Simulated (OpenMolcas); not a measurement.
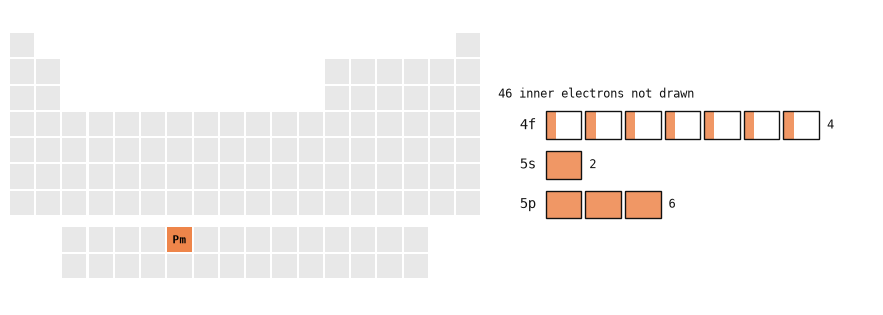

Figure 1. Left, the place of promethium in the periodic table; right, the outer shells of the leading configuration of the lowest level: a box for each of the 2l + 1 orbitals, shaded by the share of the shell that is filled, with the electron count at the right.

## Multiconfigurational calculation for Pm³⁺ (part 1 of 2)

Pm³⁺, among 8 point charges of −1.5 e at 2.76 Å, cube (Oh), whose field is part of the energies. Computed at this level: state-averaged CASSCF, active space 4 electrons in the shell 4f, basis ANO-RCC-VDZP, DKH2 scalar Hamiltonian, spin-orbit coupling by RASSI with atomic mean-field integrals (OpenMolcas).

### The input
```
&GATEWAY
Coord
1

Pm 0.0 0.0 0.0
Basis=ANO-RCC-VDZP
Group=XYZ
NoMove
AngMom=0.0 0.0 0.0
AMFI
XField
4 Angstrom 0
1.593487 1.593487 1.593487 -1.500000
1.593487 1.593487 -1.593487 -1.500000
1.593487 -1.593487 1.593487 -1.500000
1.593487 -1.593487 -1.593487 -1.500000
&SEWARD
&RASSCF
FileOrb=start.orb
Symmetry=1
Spin=5
nActEl=4 0 0
Inactive=15 12
Ras2=0 7
CIRoot=35 35 1
SDav=35
CIMx=300
Iter=120 100
PrWF=0.3
OrbListing=Nothing
MaxOrb=0
>>> COPY $Project.JobIph JOB001
&RASSCF
FileOrb=start.orb
Symmetry=1
Spin=3
nActEl=4 0 0
Inactive=15 12
Ras2=0 7
CIRoot=162 162 1
SDav=210
CIMx=300
Iter=120 100
PrWF=0.3
OrbListing=Nothing
MaxOrb=0
CIOnly
>>> COPY $Project.JobIph JOB002
&RASSCF
FileOrb=start.orb
Symmetry=1
Spin=1
nActEl=4 0 0
Inactive=15 12
Ras2=0 7
CIRoot=162 162 1
SDav=196
CIMx=300
Iter=120 100
PrWF=0.3
OrbListing=Nothing
MaxOrb=0
CIOnly
>>> COPY $Project.JobIph JOB003
&RASSI
NrOfJobIphs=3 33 106 31
1 2 3 4 5 6 7 8 9 10 11 12 13 14 15 16 17 18 19 20 21 22 23 24 25 26 27
28 29 30 31 32 33
1 2 3 4 5 6 7 8 9 10 11 12 13 14 15 16 17 18 19 20 21 22 23 24 25 26 27
28 29 30 31 32 33 34 35 36 37 38 39 40 41 42 43 44 45 46 47 48 49 50 51
52 53 54 55 56 57 58 59 60 61 62 63 64 65 66 67 68 69 70 71 72 73 74 75
76 77 78 79 80 81 82 83 84 85 86 87 88 89 90 91 92 93 94 95 96 97 98 99
100 101 102 103 104 105 106
1 2 3 4 5 6 7 8 9 10 11 12 13 14 15 16 17 18 19 20 21 22 23 24 25 26 27
28 29 30 31
IphNames
JOB001
JOB002
JOB003
EJob
SpinOrbit
DIPRint=1.0
SOCoupling=1000.0
Subsets=2
Property=9
'ANGMOM' 1 'ANGMOM' 2 'ANGMOM' 3 'MLTPL  1' 1 'MLTPL  1' 2 'MLTPL  1' 3
'AMFI' 1 'AMFI' 2 'AMFI' 3
SOProperty=3
'ANGMOM' 1 'ANGMOM' 2 'ANGMOM' 3
```

The file start.orb holds starting orbitals from an earlier step. A driver script formed the levels outside the program, from RASSI's spin-orbit matrix and the active-space energies, averaged over the components of each term or state.

Launched with:
```bash
OMP_NUM_THREADS=1 MOLCAS_MEM=2252 MOLCAS_PROJECT=a pymolcas a.inp > a.log  # once for each step of the input, in one work folder
```

### Log (extracts)
```
--- SEWARD ---
Basis set label: PM.ANO-RCC...7S6P4D2F1G.

      Electronic valence basis set:
      ------------------
      Associated Effective Charge  61.000000 au
      Associated Actual Charge     61.000000 au
      Nuclear Model: Point charge

      Shell  nPrim  nBasis  Cartesian Spherical Contaminant
         s      25       7        X
         p      22       6        X
         d      15       4                 X
         f      11       2                 X
         g       4       1                 X
                  Relativistic Douglas-Kroll-Hess integrals:
                    - DKH order of Hamiltonian: 2
                    - DKH order of Properties : 0
                  Atomic mean-field integrals
--- RASSCF ---
Wave function specifications:
      -----------------------------

      Number of closed shell electrons          54
      Number of electrons in active shells       4
      Max number of holes in RAS1 space          0
      Max nr of electrons in RAS3 space          0
      Number of inactive orbitals               27
      Number of active orbitals                  7
      Number of secondary orbitals              34
      Spin quantum number                      2.0
      State symmetry                             1
Orbital specifications:
      -----------------------

      Symmetry species                           1   2
                                                ag  au
      Frozen orbitals                            0   0
      Inactive orbitals                         15  12
      Active orbitals                            0   7
      RAS1 orbitals                              0   0
      RAS2 orbitals                              0   7
      RAS3 orbitals                              0   0
      Secondary orbitals                        21  13
      Deleted orbitals                           0   0
      Number of basis functions                 36  32
      Number of CSFs                            35
      Number of root(s) required                35
      Iter CI   SX   CI       RASSCF       Energy    max ROT     max BLB   max BLB  Level Ln srch  Step   QN
          iter iter root      energy       change     param      element    value   shift minimum  type update
 Nr of preliminary CI iterations:   1
      Total energies have been shifted. Add               -10000.00 au
        1   1    8    0   -17.58659428    0.00E+00  -1.04E-01*  10  23 2 -2.85E-01*  0.07   0.00    SX    NO
        2   1    8    0   -17.70138872   -1.15E-01* -6.01E-02   14  22 1 -1.28E-01*  0.48   0.00    SX    NO
        3   1    8    0   -17.72642081   -2.50E-02* -2.38E-02   10  18 1  5.26E-02*  0.30   0.00    SX    NO
        4   1    8    0   -17.73019898   -3.78E-03* -1.31E-02   12  20 1 -2.58E-02*  0.38   0.00    SX    NO
        5   1    7    0   -17.73121786   -1.02E-03* -4.01E-03   10  18 1  1.28E-02*  0.34   0.68    QN   YES
        6   1    6    0   -17.73152250   -3.05E-04*  2.44E-04   10  20 2  4.81E-04*  0.35   1.01    QN   YES
        7   1    6    0   -17.73152289   -3.83E-07*  1.23E-04   10  20 2  1.40E-04*  0.35   1.15    QN   YES
        8   1    5    0   -17.73152293   -4.55E-08* -3.70E-05    9  25 2 -3.47E-05   0.35   0.87    QN   YES
        9   1    4    0   -17.73152294   -3.15E-09   2.94E-06   12  16 2 -6.04E-06   0.35   1.04    QN   YES
      Convergence after  9 iterations
       10   1    4    0   -17.73152294   -1.04E-10   2.94E-06   12  16 2 -2.55E-06   0.35   1.04    QN   YES
      Natural orbitals and occupation numbers for root  1
      sym 2:   0.680965   0.529652   0.268936   0.899099   0.308756   0.782231   0.530360
      Natural orbitals and occupation numbers for root  2
      sym 2:   0.766182   0.268936   0.709053   0.288731   0.882078   0.517315   0.567706
      Natural orbitals and occupation numbers for root  3
      sym 2:   0.953899   0.216524   0.822958   0.324715   0.336738   0.667408   0.677757
::    RASSCF root number  1 Total energy: -10017.80104968
::    RASSCF root number  2 Total energy: -10017.80104968
::    RASSCF root number  3 Total energy: -10017.80101193
::    RASSCF root number  4 Total energy: -10017.80101193
::    RASSCF root number  5 Total energy: -10017.80101193
::    RASSCF root number  6 Total energy: -10017.80064467
::    RASSCF root number  7 Total energy: -10017.80053109
::    RASSCF root number  8 Total energy: -10017.80053109
::    RASSCF root number  9 Total energy: -10017.80053109
::    RASSCF root number 10 Total energy: -10017.80043770
::    RASSCF root number 11 Total energy: -10017.80043770
::    RASSCF root number 12 Total energy: -10017.80043770
::    RASSCF root number 13 Total energy: -10017.80034980
::    RASSCF root number 14 Total energy: -10017.73177095
::    RASSCF root number 15 Total energy: -10017.73177095
::    RASSCF root number 16 Total energy: -10017.73177095
::    RASSCF root number 17 Total energy: -10017.73153858
::    RASSCF root number 18 Total energy: -10017.73148105
::    RASSCF root number 19 Total energy: -10017.73148105
::    RASSCF root number 20 Total energy: -10017.73148105
::    RASSCF root number 21 Total energy: -10017.73090325
::    RASSCF root number 22 Total energy: -10017.69260681
::    RASSCF root number 23 Total energy: -10017.69260681
::    RASSCF root number 24 Total energy: -10017.69260681
::    RASSCF root number 25 Total energy: -10017.69181209
::    RASSCF root number 26 Total energy: -10017.69181209
::    RASSCF root number 27 Total energy: -10017.69167463
::    RASSCF root number 28 Total energy: -10017.69167463
::    RASSCF root number 29 Total energy: -10017.69167463
::    RASSCF root number 30 Total energy: -10017.69147111
--- RASSCF ---
Wave function specifications:
      -----------------------------

      Number of closed shell electrons          54
      Number of electrons in active shells       4
      Max number of holes in RAS1 space          0
      Max nr of electrons in RAS3 space          0
      Number of inactive orbitals               27
      Number of active orbitals                  7
      Number of secondary orbitals              34
      Spin quantum number                      1.0
      State symmetry                             1
Orbital specifications:
      -----------------------

      Symmetry species                           1   2
                                                ag  au
      Frozen orbitals                            0   0
      Inactive orbitals                         15  12
      Active orbitals                            0   7
      RAS1 orbitals                              0   0
      RAS2 orbitals                              0   7
      RAS3 orbitals                              0   0
      Secondary orbitals                        21  13
      Deleted orbitals                           0   0
      Number of basis functions                 36  32
      Number of CSFs                           210
      Number of root(s) required               162
      Iter CI   SX   CI       RASSCF       Energy    max ROT     max BLB   max BLB  Level Ln srch  Step   QN
          iter iter root      energy       change     param      element    value   shift minimum  type update
 Nr of preliminary CI iterations:   1
        1   1    0    0-10017.63737154    0.00E+00   0.00E+00   15  28 2 -6.54E-03*  0.00   0.00    SX    NO
      Natural orbitals and occupation numbers for root  1
      sym 2:   0.558301   0.562340   0.559294   0.590234   0.571227   0.561464   0.597139
      Natural orbitals and occupation numbers for root  2
      sym 2:   0.597297   0.558586   0.562608   0.588930   0.571269   0.561602   0.559707
      Natural orbitals and occupation numbers for root  3
      sym 2:   0.559602   0.562824   0.561559   0.563177   0.597181   0.583970   0.571687
::    RASSCF root number  1 Total energy: -10017.71822334
::    RASSCF root number  2 Total energy: -10017.71822334
::    RASSCF root number  3 Total energy: -10017.71822334
::    RASSCF root number  4 Total energy: -10017.71820101
::    RASSCF root number  5 Total energy: -10017.71820101
::    RASSCF root number  6 Total energy: -10017.71818573
::    RASSCF root number  7 Total energy: -10017.71818573
::    RASSCF root number  8 Total energy: -10017.71818573
::    RASSCF root number  9 Total energy: -10017.71815796
::    RASSCF root number 10 Total energy: -10017.71808028
::    RASSCF root number 11 Total energy: -10017.71808028
::    RASSCF root number 12 Total energy: -10017.71808028
::    RASSCF root number 13 Total energy: -10017.71807288
::    RASSCF root number 14 Total energy: -10017.71807288
::    RASSCF root number 15 Total energy: -10017.71807288
::    RASSCF root number 16 Total energy: -10017.69559718
::    RASSCF root number 17 Total energy: -10017.69559718
::    RASSCF root number 18 Total energy: -10017.69559718
::    RASSCF root number 19 Total energy: -10017.69532565
::    RASSCF root number 20 Total energy: -10017.69532565
::    RASSCF root number 21 Total energy: -10017.69532565
::    RASSCF root number 22 Total energy: -10017.69485298
::    RASSCF root number 23 Total energy: -10017.69485298
::    RASSCF root number 24 Total energy: -10017.69472821
::    RASSCF root number 25 Total energy: -10017.69472821
::    RASSCF root number 26 Total energy: -10017.69472821
::    RASSCF root number 27 Total energy: -10017.68686004
::    RASSCF root number 28 Total energy: -10017.68664032
::    RASSCF root number 29 Total energy: -10017.68664032
::    RASSCF root number 30 Total energy: -10017.68664032
--- RASSCF ---
Wave function specifications:
      -----------------------------

      Number of closed shell electrons          54
      Number of electrons in active shells       4
      Max number of holes in RAS1 space          0
      Max nr of electrons in RAS3 space          0
      Number of inactive orbitals               27
      Number of active orbitals                  7
      Number of secondary orbitals              34
      Spin quantum number                      0.0
      State symmetry                             1
Orbital specifications:
      -----------------------

      Symmetry species                           1   2
                                                ag  au
      Frozen orbitals                            0   0
      Inactive orbitals                         15  12
      Active orbitals                            0   7
      RAS1 orbitals                              0   0
      RAS2 orbitals                              0   7
      RAS3 orbitals                              0   0
      Secondary orbitals                        21  13
      Deleted orbitals                           0   0
      Number of basis functions                 36  32
      Number of CSFs                           196
      Number of root(s) required               162
      Iter CI   SX   CI       RASSCF       Energy    max ROT     max BLB   max BLB  Level Ln srch  Step   QN
          iter iter root      energy       change     param      element    value   shift minimum  type update
 Nr of preliminary CI iterations:   1
        1   1    0    0-10017.56757120    0.00E+00   0.00E+00   15  28 2 -1.12E-02*  0.00   0.00    SX    NO
      Natural orbitals and occupation numbers for root  1
      sym 2:   0.847689   0.270701   0.710627   0.467602   0.294390   0.787959   0.621031
      Natural orbitals and occupation numbers for root  2
      sym 2:   0.853358   0.635720   0.294390   0.438344   0.716378   0.285308   0.776501
      Natural orbitals and occupation numbers for root  3
      sym 2:   0.824151   0.197184   0.586677   0.682313   0.299478   0.824248   0.585948
::    RASSCF root number  1 Total energy: -10017.66783444
::    RASSCF root number  2 Total energy: -10017.66783444
::    RASSCF root number  3 Total energy: -10017.66782545
::    RASSCF root number  4 Total energy: -10017.66782545
::    RASSCF root number  5 Total energy: -10017.66782545
::    RASSCF root number  6 Total energy: -10017.66770420
::    RASSCF root number  7 Total energy: -10017.66769463
::    RASSCF root number  8 Total energy: -10017.66769463
::    RASSCF root number  9 Total energy: -10017.66769463
::    RASSCF root number 10 Total energy: -10017.66765274
::    RASSCF root number 11 Total energy: -10017.66765274
::    RASSCF root number 12 Total energy: -10017.66765274
::    RASSCF root number 13 Total energy: -10017.66761134
::    RASSCF root number 14 Total energy: -10017.66761134
::    RASSCF root number 15 Total energy: -10017.66754054
::    RASSCF root number 16 Total energy: -10017.66754054
::    RASSCF root number 17 Total energy: -10017.66754054
::    RASSCF root number 18 Total energy: -10017.65271193
::    RASSCF root number 19 Total energy: -10017.65271193
::    RASSCF root number 20 Total energy: -10017.65271193
::    RASSCF root number 21 Total energy: -10017.65257036
::    RASSCF root number 22 Total energy: -10017.65257036
::    RASSCF root number 23 Total energy: -10017.64182099
::    RASSCF root number 24 Total energy: -10017.64147933
::    RASSCF root number 25 Total energy: -10017.64147933
::    RASSCF root number 26 Total energy: -10017.64147933
::    RASSCF root number 27 Total energy: -10017.64123521
::    RASSCF root number 28 Total energy: -10017.64123521
::    RASSCF root number 29 Total energy: -10017.64026651
::    RASSCF root number 30 Total energy: -10017.64026651
```

(Continued in part 2.) Outcome of the run: converged.

The OpenMolcas run behind this needed 58 s on one thread (processor not recorded).
